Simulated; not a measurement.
# Gap against volume in P3_121 (COD entry) BeF2, displaced supercell (162 atoms)

The cell holds 162 atoms: 54 Be and 108 F. Its edges and angles: a = 14.514 Å, b = 14.514 Å, c = 10.591 Å, α = 90.0°, β = 90.0°, γ = 120.0°. It derives from BeF2 (P3_121, COD entry), repeated 3×3×2. The starting structure: P3_121 (COD entry) BeF2 (cell 4.688, 4.688, 5.185, 90, 90, 120), 3 x 3 x 2 conventional cells, isotropic strain +1 %; every coordinate displaced by a Gaussian of 0.07 Å.

Calculated with an electronic-structure code: Kohn-Sham DFT, PBE, PAW (set soft_2), plane waves; cutoff 420 eV, Γ point, fixed occupations. The relaxed cell was scaled evenly and the atoms were relaxed at each volume. The gap is that between the highest filled and the lowest empty Kohn-Sham level on the run's k-points.

| volume (Å³/atom) | gap (eV) |
| --- | --- |
| 10.734 | 8.632 |
| 11.211 | 8.483 |
| 11.569 | 8.379 |
| 11.927 | 8.281 |
| 12.284 | ? |
| 12.642 | 8.102 |

**Question.** Fit a straight line in ln V to the rows given and interpolate to the withheld row.

**Working.**

A volume deformation potential makes the spacing linear in u = ln(V/V0), with V0 = 11.927 Å³ the relaxed volume; v is the spacing.

| u = ln(V/V0) | v (eV) |
| --- | --- |
| -0.105361 | 8.6315 |
| -0.0618757 | 8.4826 |
| -0.0304589 | 8.3792 |
| 0 | 8.2806 |
| 0.0582683 | 8.1018 |

With n = 5: mean u = -0.0278854, mean v = 8.37514, Σ(u − ū)² = 0.015364, Σ(u − ū)(v − v̄) = -0.049710. Slope b = -0.049710 / 0.015364 = -3.2354; intercept a = v̄ − b ū = 8.2849.

At the withheld volume u = 0.02956, and v = a + b u.

Prediction at 12.284: 8.189 eV. The run gave 8.189 eV, so the fit is high by 8.4e-5 eV (0.0010 % of the value).

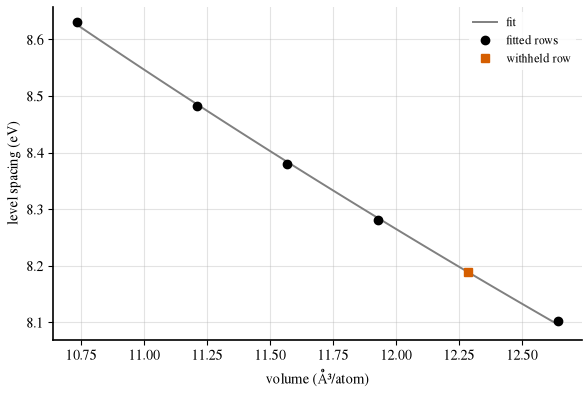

The fit, the rows that it rests on and the withheld row.

The slope, -3.24 eV, says that the spacing narrows on expansion. Among the rows given, the largest miss of the fit is at 10.734, by 0.0057 eV (1.1 % of the range of the table).

Limits: The table spans 16 % in volume, wide for a linear law. Semilocal functionals tend to put gaps under measured ones. Only the Γ point is sampled. The mesh needn't hold the band edges.

Measured cost of this study's runs, whether or not they are used above (PBE, BeF2, 162 atoms, k-mesh 1×1×1, cutoff 420 eV), all on 4 threads of Intel Xeon Platinum 8488C (Sapphire Rapids), shared host:

| run | runs | wall time |
| --- | --- | --- |
| SCF and DOS | 1 | 28 s |
| relaxation of atoms | 5 | 61 to 75 s each |

[Hosts, paths, dates, database ids (printed as entryN), source tags and the programs' standing remarks are cut or masked in the printed files.]
